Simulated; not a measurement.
# O: an axial (c/a) deformation path

This session takes O and sets out to follow an axial (c/a) deformation at fixed volume.

Computed with an electronic-structure code (DFT PBEsol, scalar-relativistic, plane waves, PAW, unless a step's input says otherwise).

### Step 1. The structure to begin with

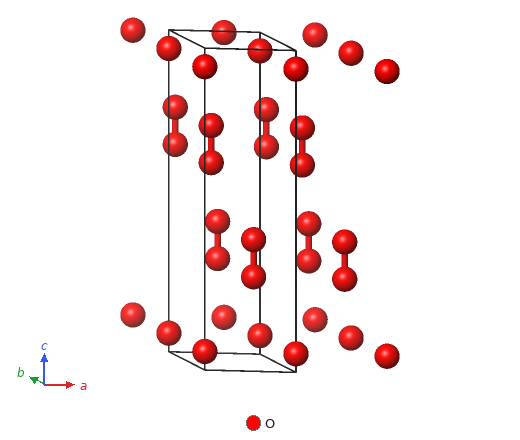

Start, viewed slightly off an axis; oxygen red. 2×2×1 cells are drawn. The cell drawn here is the conventional one.

Coordinates:

```cif
data_structure
_symmetry_space_group_name_H-M 'P 1'
_symmetry_Int_Tables_number 1
_cell_length_a 3.7839
_cell_length_b 3.7839
_cell_length_c 3.7839
_cell_angle_alpha 44.192
_cell_angle_beta 44.192
_cell_angle_gamma 44.192
_cell_volume 23.92
loop_
_atom_site_label
_atom_site_type_symbol
_atom_site_fract_x
_atom_site_fract_y
_atom_site_fract_z
_atom_site_occupancy
O1 O 0.05770 0.05770 0.05770 1
O2 O 0.94230 0.94230 0.94230 1
```

No relaxation comes first: the listed cell is the starting point.

### Step 2. The reference: the undisturbed cell on the scan's mesh

input.yaml

```yaml
crystal:
  lattice:
    - [1.4233490221, 0.821770941, 3.4083]
    - [-1.4233490221, 0.821770941, 3.4083]
    - [0.0, -1.6435418821, 3.4083]
  atoms:
    - { symbol: O, position: [0.0577, 0.0577, 0.0577], spin: 0.58 }
    - { symbol: O, position: [0.9423, 0.9423, 0.9423], spin: 0.58 }
basis:
  ecutwfc: 420
kpoints:
  mp_grid: { grid: [24, 24, 24] }
hamiltonian:
  xc: pbesol
scf:
  occupations: { method: gaussian, width: 0.15 }
output:
  forces: true
  stress: true
  eigenvalues: true
  populations: true
  write_density: true
  write_potential: true
  elf: true
  volumetric_format: npy
magnetization:
  spin_polarized: true
```

Command:

```sh
dft run input.yaml --threads 1 --pin off --max-ram 2560MiB --backend cpu --events-out ev --progress --plain --runs-dir out
```

Log, shortened:

```text
Warning: RAYON_NUM_THREADS=1 ignored (pool sized by the plan → 1); use --threads N
[...]
Pseudopotentials: kind: paw
Pseudopotential: O, paw, valence charge 6, recommended cutoff 420 eV (normal), O.paw
Functional definition: PBEsol
[...]
Crystal: 2 atoms, lattice volume = 23.919 Å³
Basis set: ecut = 420 eV, 485 PW (Γ), exchange–correlation on 54×54×54 points (8 copies of the dense FFT grid, shifted against one another)
Bands: 11, of which v1, the nominal top of the filled ones, is band 6 counted from 1 (5 counted from 0)
Symmetry: 12 space group operations
Space group: R-3m (ITA 166), of the structure as read, at distance tolerance 2.9e-5 Å
Magnetic group: BNS 166.97 (UNI 1327), of the structure as read, at distance tolerance 2.9e-5 Å
k-points: 1313 of 13824
[...]
Starting moments: Σ|m| = 1.16 μB on 2 of 2 sites
[...]
SCF iter   1: F=—  HF=-1116.323080 eV  |F-HF|=—  |Δ(HF+E_count)|=         —  Δρ=5.08e-2 (↑5.08e-2 ↓3.64e-2)  dr2=5.43e-1  dr2_m=1.25e-1  M=0.871 μB ∫|m|=0.876 μB  β_m=0.30  ethr=3.10e-3  ⟨swp⟩=4.0  Hψ=154327  notcnv=0
[...]
spin-set hold released at iteration 2 (site moments show no strong build): the magnetisation degrees of freedom join the quasi-Newton model from the next iteration; the mixer history was kept
[...]
SCF iter  16: F=-1116.303028 eV  HF=-1116.303028 eV  |F-HF|=5.46e-10  |Δ(HF+E_count)|=   5.95e-8  Δρ=2.95e-6 (↑2.95e-6 ↓2.39e-6)  dr2=1.71e-10  dr2_m=1.54e-9  M=1.958 μB ∫|m|=1.991 μB  ethr=3.06e-11  ⟨swp⟩=6.0  Hψ=111119  notcnv=0
[...]
at 4 of the mixer's solves, the last at iteration 9, it left a direction of its history that read negative out of its fit and stepped the other way along it
SCF converged after 16 iterations
Magnetization: 1.9580 μB (6.9790 up, 5.0210 down)
Absolute magnetization: 1.9922 μB (∫|ρ↑−ρ↓|, with the PAW one-centre terms)
Spin contamination: 0.0035 ħ² per cell (⟨S²⟩ above its minimum at these occupations)
Per-site moments (μB) at R_I (Å): [(0.5214203465405235, 0.4867308022500001), (0.5214203465405237, 0.4867308022500001)]
Free energy (F): -1116.303028 eV
[...]
E sigma→0 (E₀):  -1116.300085 eV
Entropy (-TS):   -0.005886 eV (-2.943 meV/atom)
Fermi energy:    2.433146 eV
[...]
--- Forces (eV/Å), atoms counted from 1 ---
  atom   1  O      0.00000000    -0.00000000     2.29626787
  atom   2  O      0.00000000     0.00000000    -2.29626787
[...]
--- Stress (GPa, compression-positive) ---
        7.496901       0.000000       0.000000
        0.000000       7.496901      -0.000000
        0.000000      -0.000000      23.592749
  P = ⅓ Tr σ = 12.8622 GPa (128.622 kbar)
--- Band table (eV; the first three rows and the last of 2626) ---
  k-point 0 ↑: bands = ["-25.8261", "-12.0205", "-7.0741", "-4.8102", "-4.8102", "2.1782", "2.1782", "10.3091", "13.9025", "17.0427", "20.6092"]
[...]
--- Löwdin populations: 2 sites ---
  site symbol       q [e]    m [muB]
     0      O      5.9470     0.9752
     1      O      5.9470     0.9752
  spilling = 0.008841 (of n_electrons = 12.000000)
```

It took 95 s on 1 thread of Arm Neoverse V1, shared host; peak memory 0.79 GiB.

By site:

```csv
atom,moment in the atom's sphere (μB),Löwdin electrons
O1,0.52,5.95
O2,0.52,5.95
```

Axes a, b and c in the maps are those of this run's conventional cell (a, b, c = 2.847, 2.847, 10.225 Å).

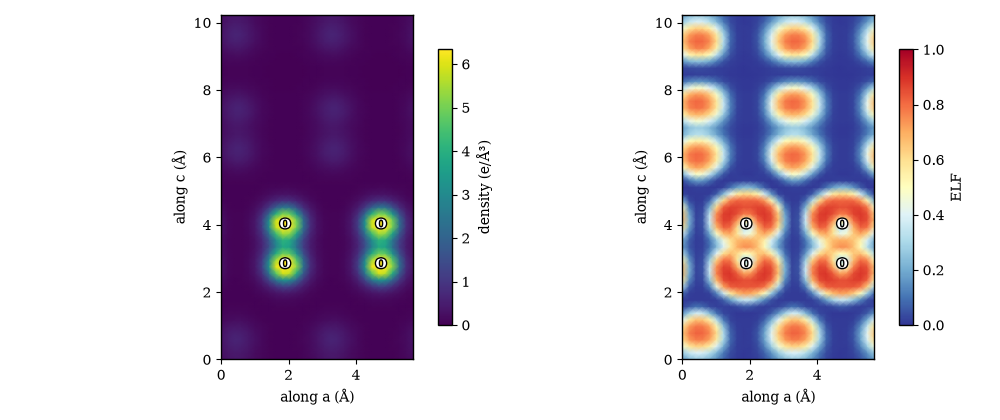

Density (left) and ELF (right) in a lattice plane of the grid's cell (edges 2.85 and 10.22 Å, at 0.333 of the third edge), which holds O. Only atoms in the plane are labelled; the density scale stops at 6.34 e/Å³. Both are smooth fields of the valence electrons: close to the nuclei they are not physical.

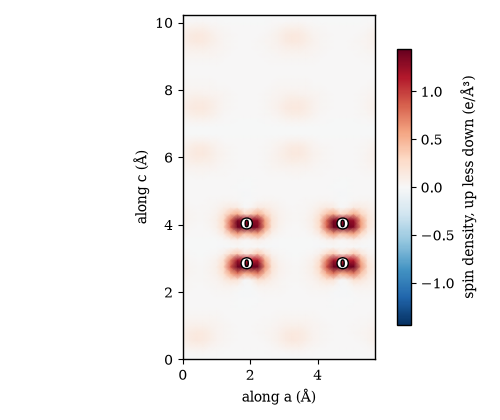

Spin density in a lattice plane of the grid's cell (edges 2.85 and 10.22 Å, at 0.333 of the third edge), which holds O.

Outside the cores ELF peaks at 0.90 beside O, off the lines to its neighbours, 0.6 Å from O; 0.76 on the O–O line, 0.6 Å from O.

The reference gives a free energy of -1116.3030 eV, pressure 12.86 GPa, largest force 2.296 eV/Å and gap on the mesh none (metal).

### Step 3. Setting up an axial (c/a) deformation path

At fixed volume and fractional coordinates, lengths along (0.000, 0.000, 1.000) are scaled against those across it; ρ is that ratio over its starting value.

### Step 4. ρ = 0.850

input.yaml, as its differences from that of step 2:

```diff
@@ -2,5 +2,5 @@
   lattice:
-    - [1.4233490221, 0.821770941, 3.4083]
-    - [-1.4233490221, 0.821770941, 3.4083]
-    - [0.0, -1.6435418821, 3.4083]
+    - [1.5025828653, 0.8675166218, 3.0583259169]
+    - [-1.5025828653, 0.8675166218, 3.0583259169]
+    - [0.0, -1.7350332436, 3.0583259168]
   atoms:
@@ -21,6 +21,2 @@
   populations: true
-  write_density: true
-  write_potential: true
-  elf: true
-  volumetric_format: npy
 magnetization:
```

Command:

```sh
dft run input.yaml --threads 1 --pin off --max-ram 2560MiB --backend cpu --events-out ev --progress --plain --runs-dir out
```

Log, shortened:

```text
Warning: RAYON_NUM_THREADS=1 ignored (pool sized by the plan → 1); use --threads N
[...]
[... 3 set-up lines as earlier in the session ...]
[...]
Crystal: 2 atoms, lattice volume = 23.919 Å³
Basis set: ecut = 420 eV, 455 PW (Γ), exchange–correlation on 48×48×48 points (8 copies of the dense FFT grid, shifted against one another)
Bands: 11, of which v1, the nominal top of the filled ones, is band 6 counted from 1 (5 counted from 0)
[... 2 set-up lines as earlier in the session ...]
Magnetic group: BNS 166.97 (UNI 1327), of the structure as read, at distance tolerance 2.9e-5 Å
k-points: 1313 of 13824
[...]
Starting moments: Σ|m| = 1.16 μB on 2 of 2 sites
[...]
Per-site moments (μB) at R_I (Å): [(0.43513679558872276, 0.43675187837293594), (0.4351367955887229, 0.43675187837293594)]
Free energy (F): -1115.118961 eV
[...]
E sigma→0 (E₀):  -1115.117571 eV
Entropy (-TS):   -0.002781 eV (-1.390 meV/atom)
Fermi energy:    3.683404 eV
[...]
--- Forces (eV/Å), atoms counted from 1 ---
  atom   1  O      0.00000000    -0.00000000    19.14581843
  atom   2  O      0.00000000     0.00000000   -19.14581843
[...]
--- Stress (GPa, compression-positive) ---
        5.770640       0.000000       0.000000
        0.000000       5.770640      -0.000000
        0.000000      -0.000000     146.627097
  P = ⅓ Tr σ = 52.7228 GPa (527.228 kbar)
--- Band table (eV; the first three rows and the last of 2626) ---
  k-point 0 ↑: bands = ["-28.7701", "-10.5959", "-7.5913", "-6.5525", "-6.5525", "3.0623", "3.0623", "9.9206", "17.2798", "19.5293", "22.0319"]
[...]
--- Löwdin populations: 2 sites ---
  site symbol       q [e]    m [muB]
     0      O      5.9192     0.9846
     1      O      5.9192     0.9846
  spilling = 0.013458 (of n_electrons = 12.000000)
```

It took 66 s on 1 thread of Arm Neoverse V1, shared host; peak memory 0.78 GiB.

By site:

```csv
atom,moment in the atom's sphere (μB),Löwdin electrons
O1,0.44,5.92
O2,0.44,5.92
```

The Löwdin counts miss 0.16 of the 12 electrons, which the atomic orbitals do not span, so they are no charges.

### Step 5. At ρ = 1.200

input.yaml, as its differences from that of step 4:

```diff
@@ -2,5 +2,5 @@
   lattice:
-    - [1.5025828653, 0.8675166218, 3.0583259169]
-    - [-1.5025828653, 0.8675166218, 3.0583259169]
-    - [0.0, -1.7350332436, 3.0583259168]
+    - [1.3394227114, 0.773316063, 3.8487997167]
+    - [-1.3394227114, 0.773316063, 3.8487997167]
+    - [0.0, -1.546632126, 3.8487997167]
   atoms:
@@ -21,2 +21,6 @@
   populations: true
+  write_density: true
+  write_potential: true
+  elf: true
+  volumetric_format: npy
 magnetization:
```

Command:

```sh
dft run input.yaml --threads 1 --pin off --max-ram 2560MiB --backend cpu --events-out ev --progress --plain --runs-dir out
```

Log:

```text
Warning: RAYON_NUM_THREADS=1 ignored (pool sized by the plan → 1); use --threads N
basis.fft_grid_basis auto: the FFT boxes are laid along the combinations [[1, -1, 0], [0, 1, 0], [0, -1, 1]] of the cell's own vectors, 2.679, 4.148 and 2.679 Å long. The dense box has 18×30×18 points. Along the cell's own vectors, as sized, it would have 30×30×30, 2.78 times as many. Of the 12 symmetry operations that the crystal satisfies within crystal.symmetry.tolerance (time reversal apart; of a slab, those that keep its plane) the dense box along the cell's own vectors carries 12, and the one as laid loses 8 of those. basis.fft_grid_basis: typed keeps the cell's own vectors: state it where this run's energies or levels are differenced outside the engine with another run's, or held beside a run that keeps those vectors. Those combinations have planes normal to reciprocal vector 3, as the cell's own vectors have. Each planar average written beside output.write_density, output.write_potential has a row for each plane of the box: 18. The volumetric files lie along those combinations, not along the cell's own vectors: a cube or XSF file states them, and fields.json those of NumPy files.
Engine: dft, aarch64-unknown-linux-gnu
[... 3 set-up lines as earlier in the session ...]
  exchange = pbesol_x
  correlation = pbesol_c
Crystal: 2 atoms, lattice volume = 23.919 Å³
Basis set: ecut = 420 eV, 481 PW (Γ), FFT grids on a1−a2, a2, −a2+a3, exchange–correlation on 36×60×36 points (8 copies of the dense FFT grid, shifted against one another)
Bands: 11, of which v1, the nominal top of the filled ones, is band 6 counted from 1 (5 counted from 0)
[... 2 set-up lines as earlier in the session ...]
Magnetic group: BNS 166.97 (UNI 1327), of the structure as read, at distance tolerance 2.9e-5 Å
k-points: 1313 of 13824
Non-local potential: O, projectors of the file, l = 0: 2, l = 1: 2, l = 2: 1
PAW form: soft (Blöchl's): semilocal exchange-correlation on the pseudo side does not see the compensation charge
PAW frozen core: O, regenerated for the run's functional, and the local potential with it (the file was generated under x = pbe(κ = 0.804, μ = 0.2195149727645171), c = pbe(β = 0.06672455060314922))
PAW one-centre angular grid: O, 110 points (default); XC on 64 Gauss nodes
Initial density: superposition of atomic densities (chi_scale 0.1, normalization cell)
Starting moments: Σ|m| = 1.16 μB on 2 of 2 sites
Initial wavefunctions: pseudopotential atomic-orbital guess
Functional: x = pbesol(κ = 0.804, μ = 0.12345679012345678), c = pbesol(β = 0.046)
SCF iter   1: F=—  HF=-1116.063199 eV  |F-HF|=—  |Δ(HF+E_count)|=         —  Δρ=5.44e-2 (↑5.44e-2 ↓3.88e-2)  dr2=4.74e-1  dr2_m=1.59e-1  M=0.587 μB ∫|m|=0.594 μB  β_m=0.30  ethr=3.10e-3  ⟨swp⟩=4.0  Hψ=151490  notcnv=0
preconditioner: auto → none  [metal: Δε(μ)=0.002 eV  Ē_g=19.844 eV  σ=0.150 eV  W_gap=0.01  n_scr=2 (ndim 8)  ℏωp=26.3 eV  f_vac=0.029  D(μ)=1.58/eV (n_scr^D=16)  sad-step TF]
SCF iter   2: F=—  HF=-1116.011553 eV  |F-HF|=—  |Δ(HF+E_count)|=   5.16e-2  Δρ=3.83e-2 (↑3.83e-2 ↓2.82e-2)  dr2=2.30e-1  dr2_m=9.16e-2  M=0.542 μB ∫|m|=0.550 μB  β_m=0.30  ethr=3.10e-3  ⟨swp⟩=1.9  Hψ=52512  notcnv=0  defer=1
spin-set hold released at iteration 2 (site moments show no strong build): the magnetisation degrees of freedom join the quasi-Newton model from the next iteration; the mixer history was kept
SCF iter   3: F=—  HF=-1115.954069 eV  |F-HF|=—  |Δ(HF+E_count)|=   5.75e-2  Δρ=1.61e-2 (↑1.61e-2 ↓1.55e-2)  dr2=4.09e-3  dr2_m=5.25e-2  M=0.502 μB ∫|m|=0.511 μB  β_m=0.30  ethr=1.91e-3  ⟨swp⟩=2.3  Hψ=50725  notcnv=0  defer=1
SCF iter   4: F=—  HF=-1115.984474 eV  |F-HF|=—  |Δ(HF+E_count)|=   3.04e-2  Δρ=8.66e-3 (↑6.87e-3 ↓8.66e-3)  dr2=4.90e-3  dr2_m=1.07e-2  M=0.391 μB ∫|m|=0.404 μB  β_m=0.65  ethr=3.41e-5  ⟨swp⟩=2.1  Hψ=40479  notcnv=0  defer=1
SCF iter   5: F=—  HF=-1115.992641 eV  |F-HF|=—  |Δ(HF+E_count)|=   8.17e-3  Δρ=5.97e-3 (↑5.54e-3 ↓5.97e-3)  dr2=4.50e-4  dr2_m=7.06e-3  M=0.312 μB ∫|m|=0.323 μB  β_m=0.82  ethr=3.41e-5  ⟨swp⟩=2.0  Hψ=48446  notcnv=0  defer=117
SCF iter   6: F=—  HF=-1116.002390 eV  |F-HF|=—  |Δ(HF+E_count)|=   9.75e-3  Δρ=2.89e-3 (↑2.64e-3 ↓2.89e-3)  dr2=9.93e-5  dr2_m=1.63e-3  M=0.150 μB ∫|m|=0.156 μB  β_m=0.91  ethr=3.75e-6  ⟨swp⟩=2.0  Hψ=46374  notcnv=0  defer=117
SCF iter   7: F=—  HF=-1116.005258 eV  |F-HF|=—  |Δ(HF+E_count)|=   2.87e-3  Δρ=7.97e-4 (↑7.97e-4 ↓3.95e-4)  dr2=1.82e-4  dr2_m=1.51e-5  M=0.014 μB ∫|m|=0.014 μB  β_m=0.77  ethr=8.28e-7  ⟨swp⟩=2.5  Hψ=60112  notcnv=0  defer=604
SCF iter   8: F=—  HF=-1116.005210 eV  |F-HF|=—  |Δ(HF+E_count)|=   4.80e-5  Δρ=1.52e-4 (↑5.28e-5 ↓1.52e-4)  dr2=4.25e-6  dr2_m=9.71e-7  M=0.003 μB ∫|m|=0.003 μB  β_m=0.81  ethr=8.28e-7  ⟨swp⟩=2.0  Hψ=45092  notcnv=0  defer=499
SCF iter   9: F=—  HF=-1116.005162 eV  |F-HF|=—  |Δ(HF+E_count)|=   4.76e-5  Δρ=1.54e-5 (↑1.54e-5 ↓1.34e-5)  dr2=5.81e-8  dr2_m=1.95e-8  M=-0.000 μB ∫|m|=0.000 μB  β_m=0.88  ethr=8.33e-10  ⟨swp⟩=6.5  Hψ=181194  notcnv=0
SCF iter  10: F=—  HF=-1116.005162 eV  |F-HF|=—  |Δ(HF+E_count)|=   7.81e-8  Δρ=3.17e-6 (↑8.42e-7 ↓3.17e-6)  dr2=2.11e-9  dr2_m=4.34e-10  M=-0.000 μB ∫|m|=0.000 μB  β_m=0.84  ethr=4.84e-10  ⟨swp⟩=7.0  Hψ=152088  notcnv=0
SCF iter  11: F=—  HF=-1116.005162 eV  |F-HF|=—  |Δ(HF+E_count)|=  2.99e-10  Δρ=3.38e-7 (↑3.32e-7 ↓3.38e-7)  dr2=4.16e-12  dr2_m=2.24e-11  M=-0.000 μB ∫|m|=0.000 μB  β_m=0.92  ethr=1.76e-11  ⟨swp⟩=5.0  Hψ=100773  notcnv=0
SCF iter  12: F=-1116.005162 eV  HF=-1116.005162 eV  |F-HF|=2.27e-13  |Δ(HF+E_count)|=  1.18e-11  Δρ=2.44e-8 (↑2.44e-8 ↓2.09e-8)  dr2=6.73e-14  dr2_m=8.64e-14  M=-0.000 μB ∫|m|=0.000 μB  ethr=1.00e-12  ⟨swp⟩=4.0  Hψ=87145  notcnv=0
SCF 1 converged in 12 iterations: F = -1116.005162 eV  dr2 = 6.73e-14
WARN: the starting moments were not kept: the SCF closed with an absolute magnetisation of 2.0e-7 μB, where they sum to 1.16 μB in size (2 sites). That is at most 0.1 of that sum. Measured as dr2_m measures the in/out step, that magnetisation stands 3.7e-14 eV from none, at or under the dr2_threshold of 1.0e-7 eV: it is no larger than a step whose dr2_m would equal this threshold. The system may hold no moment; this SCF shows only that its start led to no more than that. To try another start: raise the starting moments (crystal.atoms[].spin, magnetization.per_species, magnetization.initial_magnetization, or on a non-collinear deck that types none of these the spinor_matrix: blocks that start its atoms; where the total moment is fixed, keep their sum and leave initial_magnetization as it is; typed ones take the place of any that the run laid by itself, positive ones on a crystal's lanthanoids without a Hubbard term where scf.initial_density.shell_occupations: [] is typed) or, if the notice of its spin-set hold's release reads "site moments contracting" or "site moments show no strong build", lengthen the hold (scf.mixing.spin_hold: { on: { confirm: 4 } }). Each may lead to a state that holds a moment. A second SCF, from the converged charge density, with the starting moments and any scf.initial_density.shell_occupations laid on it anew, would have followed, and was not run: the deck does not ask for one (magnetization.retry_lost_moments is false, the default). To let it run, set magnetization.retry_lost_moments: true and run the deck again, where that key's refused combinations let it; where memory then withholds it, that run's warning says so.
SCF converged after 12 iterations
Magnetization: -0.0000 μB (6.0000 up, 6.0000 down)
Absolute magnetization: 0.0000 μB (∫|ρ↑−ρ↓|, with the PAW one-centre terms)
Spin contamination: 0.0000 ħ² per cell (⟨S²⟩ above its minimum at these occupations)
Per-site moments (μB) at R_I (Å): [(-6.791675023400125e-8, 0.549637465542635), (-6.791675019775282e-8, 0.549637465542635)]
Free energy (F): -1116.005162 eV
Harris-Foulkes:  -1116.005162 eV  (|F-HF|=2.27e-13)
Internal energy: -1115.990355 eV  (E = F + TS)
E sigma→0 (E₀):  -1115.997759 eV
Entropy (-TS):   -0.014808 eV (-7.404 meV/atom)
Fermi energy:    1.377253 eV
--- Per-component energies (eV) ---
  E_band       = -94.674873
  E_kinetic    = 334.277612
  E_local      = -798.451302  (includes V_loc(G=0)·N_el)
  E_nonlocal   = 96.368531
  E_hartree    = 259.841913
  E_xc         = -140.472399
  E_vxc        = -179.863975  (∫ρ·V_xc dr)
  E_paw        = -300.666747  (= ΣΔE_a)
  E_vpaw       = -66.693936  (= ΣTr[D̂ρ^β])
  E_aug_tail   = 0.004380  (compensation charges beyond the density's cutoff)
  E_ewald      = -566.962918
  E_core_change = 0.070576  (= ΣΔE_core)
  E_smearing   = -0.014808  (= −TS)
  E_closure    = 0.000000  (closes the sum)
  Σ components = -1116.005162   (vs F -1116.005162, Δ=0.00e0)
--- Forces (eV/Å), atoms counted from 1 ---
  atom   1  O     -0.00000000     0.00000000    -6.04124583
  atom   2  O      0.00000000    -0.00000000     6.04124583
  max |Σ_I F_I| component: 2.31e-18 eV/Å
--- Stress (GPa, compression-positive) ---
       -7.634744       0.000000       0.000000
        0.000000      -7.634744       0.000000
        0.000000       0.000000     -52.033955
  P = ⅓ Tr σ = -22.4345 GPa (-224.345 kbar)
--- Band table (eV; the first three rows and the last of 2626) ---
  k-point 0 ↑: bands = ["-22.8556", "-13.0969", "-6.2808", "-2.3799", "-2.3799", "2.2808", "2.2808", "9.1369", "11.1298", "15.1701", "19.5510"]
  k-point 1 ↑: bands = ["-22.8436", "-13.0865", "-6.2664", "-2.4391", "-2.3908", "2.2408", "2.2716", "9.1298", "11.2041", "15.1982", "19.6107"]
  k-point 2 ↑: bands = ["-22.8083", "-13.0559", "-6.2253", "-2.6105", "-2.4233", "2.1215", "2.2439", "9.1090", "11.4169", "15.2848", "19.7805"]
  k-point 1312 ↓: bands = ["-22.7741", "-13.7749", "-4.7712", "-2.4277", "-2.4277", "2.3734", "2.3734", "6.4105", "11.9206", "14.0859", "24.9103"]
--- Löwdin populations: 2 sites ---
  site symbol       q [e]    m [muB]
     0      O      5.9682    -0.0000
     1      O      5.9682    -0.0000
  spilling = 0.005307 (of n_electrons = 12.000000)
```

It took 87 s on 1 thread of Arm Neoverse V1, shared host; peak memory 0.78 GiB.

Site by site:

```csv
atom,Löwdin electrons
O1,5.97
O2,5.97
```

Axes a, b and c in the maps are those of this run's conventional cell (a, b, c = 2.679, 2.679, 11.546 Å).

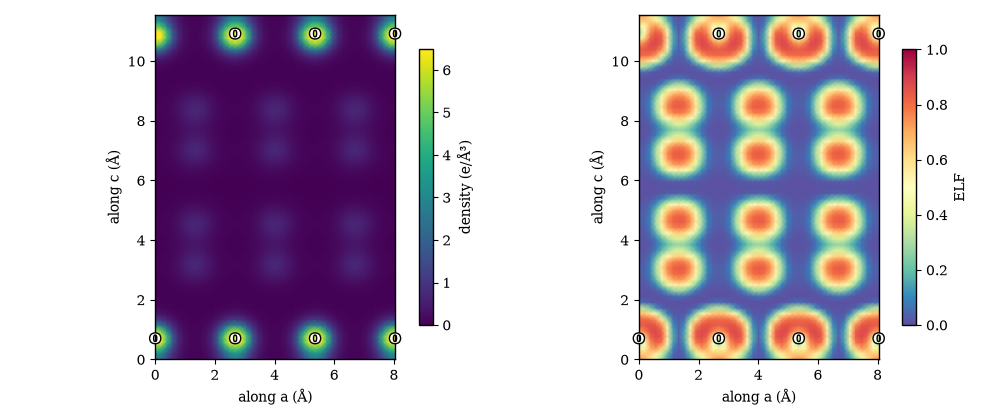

Density (left) and ELF (right) in a lattice plane of the grid's cell (edges 2.68 and 11.55 Å, at 0.000 of the third edge), which holds O. Only atoms in the plane are labelled; the density scale stops at 6.48 e/Å³. Both are smooth fields of the valence electrons: close to the nuclei they are not physical.

The highest ELF values outside the cores: 0.88 beside O, off the lines to its neighbours, 0.6 Å from O; 0.73 on the O–O line, 0.7 Å from O.

(Part 1 of 2 ends here.)
